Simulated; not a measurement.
# N_C in SiC (F-43m), charge 0, part 2 of 2

Aim: the structure, spin and electronic states of N_C in SiC (F-43m) with charge 0. The model is a cell of 54 host atoms with 1 C taken out and 1 N put in.

Plane-wave PAW DFT, r2SCAN; relaxation and single points of a defect supercell.

So far: The structure; Relaxation, r2SCAN.

### 3. Single point

Level of this step: plane-wave PAW DFT, r2SCAN; single point of a neutral defect supercell on the structure relaxed with r2SCAN; PAW set soft_1.

This run also reports how far each state near the gap is spread, and the spin density at the nuclei.

Input file q0_M1.point/input.yaml:

```yaml
crystal:
  checkpoint: "../q0_M1.relax.run"
  host: checkpoint
basis:
  ecutwfc: 500
  xc_grid: 2
hamiltonian:
  xc: r2scan
  pseudopotentials: { kind: paw, paw: { folder: soft_1 } }
kpoints:
  mp_grid: { grid: [2, 2, 2], shift: [0.5, 0.5, 0.5] }
magnetization:
  spin_polarized: true
  initial_magnetization: 1
  spin_locking: { lock_magnetization: hard }
scf:
  occupations: { method: fixed }
  max_iter: 60
output:
  forces: true
  eigenvalues: true
  charged_corrections:
    epsilon: 7.06
    static_epsilon: 10.43
    defect_position: [0.416667, 0.416667, 0.416667]
  eigenstates: { localisation: true }
  populations: true
  efg: {}
checkpoint:
  read: "../q0_M1.relax.run"
  write: "../q0_M1.point.run"
  compress: false
  write_wavefunctions: false
  write_every: 100000
```

Launch:

```bash
dft run input.yaml --threads 4 --pin off --max-ram 7536MiB --backend cpu --events-out ev --progress --plain --runs-dir out
```

Numbers of over 12 decimals in the logs are rounded to 6 here.

The log of the run:

```text
[...]
crystal.checkpoint: the structure is that of <dir>, a `relax` run, at its step 5: its result, under r2scan at a charge of 0 e; 54 atoms read, 0 with a starting moment; crystal.structure_sha256 for this input is
[...]
Crystal: 54 atoms, lattice volume = 558.142 Å³
Basis set: ecut = 500 eV, 14163 PW (Γ), exchange–correlation on 144×144×144 points (8 copies of the dense FFT grid, shifted against one another)
Bands: 163, of which v1, the nominal top of the filled ones, is band 109 counted from 1 (108 counted from 0)
Symmetry: 1 space group operations
[...]
k-points: 4 of 8 (time reversal used)
[...]
Stability of the state it starts from, as read at its close in the collinear treatment: not read, because the mixer in use, unlike msr1, does not test its closes by its own steps (another_mixer); its run was given moments
Starting moments: Σ|m| = 1 μB on 54 of 54 sites; this step starts from the density that it was given
[...]
SCF iter   1: F=—  HF=-24199.411858 eV  |F-HF|=—  |Δ(HF+E_count)|=         —  Δρ=1.28e-6 (↑1.28e-6 ↓1.28e-6)  dr2=2.44e-8  dr2_τ=1.16e-10  dr2_m=5.78e-12  M=1.000 μB ∫|m|=1.046 μB  β_m=1.20  ethr=3.56e-11  ⟨swp⟩=3.0  Hψ=3054  notcnv=0
[...]
SCF iter   2: F=-24199.411858 eV  HF=-24199.411858 eV  |F-HF|=7.21e-9  |Δ(HF+E_count)|=   5.29e-9  Δρ=9.71e-7 (↑9.71e-7 ↓9.70e-7)  dr2=1.40e-8  dr2_τ=6.78e-11  dr2_m=2.60e-13  M=1.000 μB ∫|m|=1.046 μB  ethr=1.13e-11  ⟨swp⟩=2.0  Hψ=2204  notcnv=0
SCF 1 converged in 2 iterations: F = -24199.411858 eV  dr2 = 1.40e-8
[...]
this state was not tested for a lower state beside it, because the mixer in use, unlike msr1, does not test its closes by its own steps (another_mixer; see scf.mixing.algorithm and scf.lower_state_search)
SCF converged after 2 iterations
Magnetization: 1.0000 μB (109.0000 up, 108.0000 down)
Absolute magnetization: 1.0502 μB (∫|ρ↑−ρ↓|, with the PAW one-centre terms)
[...]
Per-site moments (μB) at R_I (Å): [(0.00359156, 0.777623), (0.00334749, 0.777168), (0.00494007, 0.777121), [... 51 left out ...]
Free energy (F): -24199.411858 eV
[...]
Internal energy: -24199.411858 eV  (E = F + TS)
E sigma→0 (E₀):  -24199.411858 eV
Fermi energy:    11.734840 (↑ 11.905617, ↓ 9.231588) eV
[...]
--- Forces (eV/Å), atoms counted from 1 ---
  atom   1  Si    -0.00056850    -0.00061423     0.00425983
  atom   2  C     -0.00068686    -0.00228227     0.00049128
  [... 23 atoms left out ...]
  atom  26  C      0.00165118     0.00179379    -0.00115812
  atom  27  Si     0.00624740     0.00401141     0.00971310
  atom  28  N     -0.00383655    -0.01048698    -0.00341355
  atom  29  Si     0.00116991     0.00418882    -0.00753178
  [... 2 atoms left out ...]
  atom  32  C     -0.00223895     0.00162977    -0.00029466
  atom  33  Si    -0.00242208    -0.00020208    -0.00024769
  [... 6 atoms left out ...]
  atom  40  C      0.00096284    -0.00064486     0.00148941
  [... 3 atoms left out ...]
  atom  44  C      0.00026309     0.00173997    -0.00084617
  atom  45  Si    -0.00373012    -0.00008529     0.00197467
  atom  46  C      0.00256955    -0.00025715     0.00081764
  [... 8 atoms left out ...]
  max |Σ_I F_I| component: 4.99e-3 eV/Å
--- PAW observables at the nuclei: V_zz in 10²¹ V/m², potentials from the cell's mean, atoms counted from 1 ---
  [... 50 lines on atoms farther from the defect left out ...]
  atom  26  C  V_zz =    +0.358139   η = 0.4180   by run symmetry: allowed
            electrostatic potential = -418.450304 V   contact ρ = 865.549525 e/Å³   contact ρ_s (e/Å³): all electrons +0.111234, valence +0.102193
  atom  27  Si V_zz =    +5.450983   η = 0.0010   by run symmetry: allowed
[...]
atom  28  N  V_zz =    +0.016209   η = 0.1353   by run symmetry: allowed
[...]
atom  29  Si V_zz =    +5.331904   η = 0.0192   by run symmetry: allowed
[...]
atom  32  C  V_zz =    +0.345470   η = 0.3195   by run symmetry: allowed
[...]
atom  33  Si V_zz =    +5.349142   η = 0.0201   by run symmetry: allowed
[...]
atom  40  C  V_zz =    +0.345522   η = 0.3230   by run symmetry: allowed
[...]
atom  44  C  V_zz =    +0.345933   η = 0.3211   by run symmetry: allowed
[...]
atom  45  Si V_zz =    +5.339494   η = 0.0199   by run symmetry: allowed
[...]
atom  46  C  V_zz =    +0.365170   η = 0.4049   by run symmetry: allowed
[...]
--- Band table (eV; the first three rows and the last of 8) ---
[...]
[... further k-points left out ...]
--- Löwdin populations: 54 sites ---
  site symbol       q [e]    m [muB]
     0     Si      2.9539     0.0189
     1      C      4.9748     0.0103
  [... 23 atoms left out ...]
    25      C      4.9701     0.0048
    26     Si      2.9061     0.0403
    27      N      5.8242     0.0287
    28     Si      2.9073     0.0435
  [... 2 atoms left out ...]
    31      C      4.9690     0.0020
    32     Si      2.9074     0.0436
  [... 6 atoms left out ...]
    39      C      4.9690     0.0020
  [... 3 atoms left out ...]
    43      C      4.9689     0.0020
    44     Si      2.9073     0.0436
    45      C      4.9709     0.0058
  [... 8 atoms left out ...]
  spilling = 0.010621 (of n_electrons = 217.000000)
```

The job ended after 58 s (4 threads of Intel Xeon Platinum 8259CL at 2.50GHz (Skylake/Cascade Lake), shared host; peak memory 2.8 GiB; 3.6 min of CPU time).

From eigenstates.tsv, first k-point; energies on the run's zero. The participation number counts the atoms that a state is spread over, of 54; bands count from 0.

```
spin  band  energy (eV)  occupation  participation  largest share on  share
down   102        8.518        1.00           37.9               C24   0.04
down   103        8.603        1.00           36.4                C2   0.05
down   104        8.704        1.00           39.7               C38   0.04
down   105        8.704        1.00           39.7               C14   0.04
down   106        9.231        1.00           37.3               C42   0.04
down   107        9.232        1.00           37.3               C18   0.04
down   108       12.050        0.00           42.8              Si33   0.05
down   109       12.268        0.00           50.1              Si45   0.03
down   110       12.268        0.00           50.1              Si29   0.03
down   111       12.872        0.00           46.3              Si29   0.04
down   112       13.016        0.00           51.7              Si33   0.03
  up   103        8.586        1.00           36.3                C2   0.05
  up   104        8.696        1.00           39.7               C38   0.04
  up   105        8.696        1.00           39.7               C14   0.04
  up   106        9.223        1.00           37.3               C42   0.04
  up   107        9.223        1.00           37.3               C18   0.04
  up   108       11.906        1.00           42.2              Si33   0.05
  up   109       12.170        0.00           50.1              Si45   0.03
  up   110       12.171        0.00           50.1              Si29   0.03
  up   111       12.766        0.00           46.4              Si29   0.04
  up   112       12.931        0.00           51.5              Si33   0.03
  up   113       12.931        0.00           51.5              Si29   0.03
```

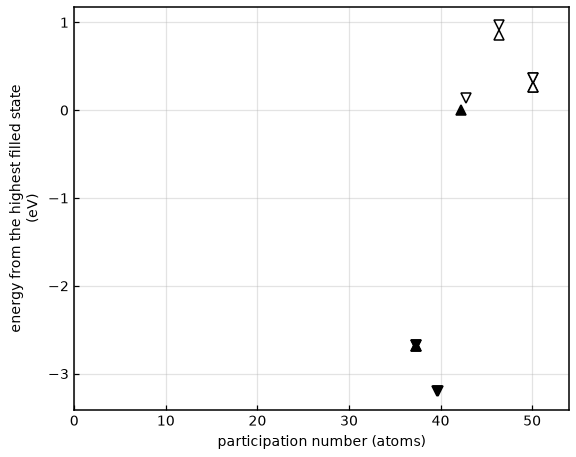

States next to the filling edge at the first k-point: energy against spread. Filled marks are occupied, open marks empty; triangles up and down are the spins.

Löwdin populations of the atoms near the centre, and their excess over far atoms of the same element, which can also hold differences between inequivalent host sites (the log counts sites from 0):

```
atom  distance from the centre (Å)  electrons  excess
 N28                          0.01      5.824       -
Si45                          1.91      2.907  -0.048
Si33                          1.92      2.907  -0.048
Si29                          1.92      2.907  -0.048
Si27                          1.92      2.906  -0.050
 C44                          3.06      4.969  -0.005
 C40                          3.06      4.969  -0.005
 C46                          3.07      4.971  -0.003
```

The atoms' spheres hold 0.17 of the 1 μB, none over 0.02 μB.

Isotropic hyperfine couplings from the contact spin densities (Fermi contact term with core polarisation, no dipolar part), the largest:

```
atom  isotope  distance from the centre (Å)  contact spin density (e/Å³)  A (MHz)
 N28      14N                          0.01                        0.815     39.0
 C54      13C                          5.33                        0.146     24.3
  C2      13C                          5.33                        0.145     24.1
 C46      13C                          3.07                        0.113     18.9
 C30      13C                          3.07                        0.113     18.9
 C34      13C                          3.07                        0.113     18.9
 C50      13C                          4.35                        0.113     18.8
 C42      13C                          4.35                        0.113     18.8
 C18      13C                          4.36                        0.113     18.8
 C14      13C                          4.36                        0.113     18.8
```

From the caveats of place-levels on the r2SCAN run of this state at a 2×2×2 shifted mesh, each cut to its opening words:

- charge 0 (1 μB): a band-filling correction moves a carrier to the host's band edge, which changes its energy by -0.251 eV
- charge 0 (1 μB): its alignment with the host at atomic sites is doubtful: the mean over the far sites moves by -0.1424 eV from their farther parts to their nearer, more than [...]
- charge 0 (1 μB): flagged: stability check not made

### 4. Results

```yaml
charge: 0
total_moment: 1.00 μB, locked in the input
energy_gained_in_the_first_finished_relaxation_of_this_state_as_set_up: 1.89 eV, from the randomly displaced start
largest_displacement_from_the_ideal_sites: 0.03 Å
neighbours_of_n28: Si 1.92, Si 1.92, Si 1.92, Si 1.92, C 3.07, C 3.07, C 3.07, C 3.07, C 3.07, C 3.07, C 3.07, C 3.07, C 3.07, C 3.07 Å
move_of_n28_off_its_site: 0.00 Å
states_at_the_filling_edge: highest filled above lowest empty
```

**Reading.** At charge 0 the cell relaxes by 1.89 eV from its start (a figure that depends in part on that start) in its first finished relaxation; after the last one (r2SCAN) atoms stand up to 0.03 Å from the ideal sites. place-levels (r2SCAN) holds charge 0 at 1 μB, and puts (+1/0) at 1.76 eV (with band filling) (no change of the lowest state) and (0/−1) at 1.74 eV (with band filling) (no change of the lowest state) above the valence top, with a gap of 1.71 eV. The energy fell by 1.895 eV from the randomly displaced start; against the sites as typed, Si27 ends farthest off, by 0.03 Å, once the mean shift is taken out. Under r2SCAN at a 2×2×2 shifted mesh, the highest filled level lies above the lowest empty one, over k-points or spin channels, which fixed occupations don't describe. Under r2SCAN at a 2×2×2 shifted mesh, the place-levels run that reads this state adds a band-filling term of -0.25 eV, which it does where it finds carriers beyond a band edge of the host. Under r2SCAN the spin or a carrier reads as spread out; as far as it is, those hyperfine couplings shrink as the cell grows and aren't those of a centre alone. What this leaves open: r2SCAN makes the gap too small and tends to spread out bound carriers.

[Logs are printed without paths, hosts, clocks, repeated set-up lines and the standing remarks that a program may print on its own settings, such as how far it seeks lower states.]

[Hosts, paths, dates, database ids (printed as entryN), source tags and the programs' standing remarks are cut or masked in the printed files.]

[A defect's name tells the site on which it was built; relaxed atoms can leave that site.]

[For some hosts the program warned that the k-mesh of the response run may be too coarse for force constants and the static dielectric constant; such warnings are not shown here.]
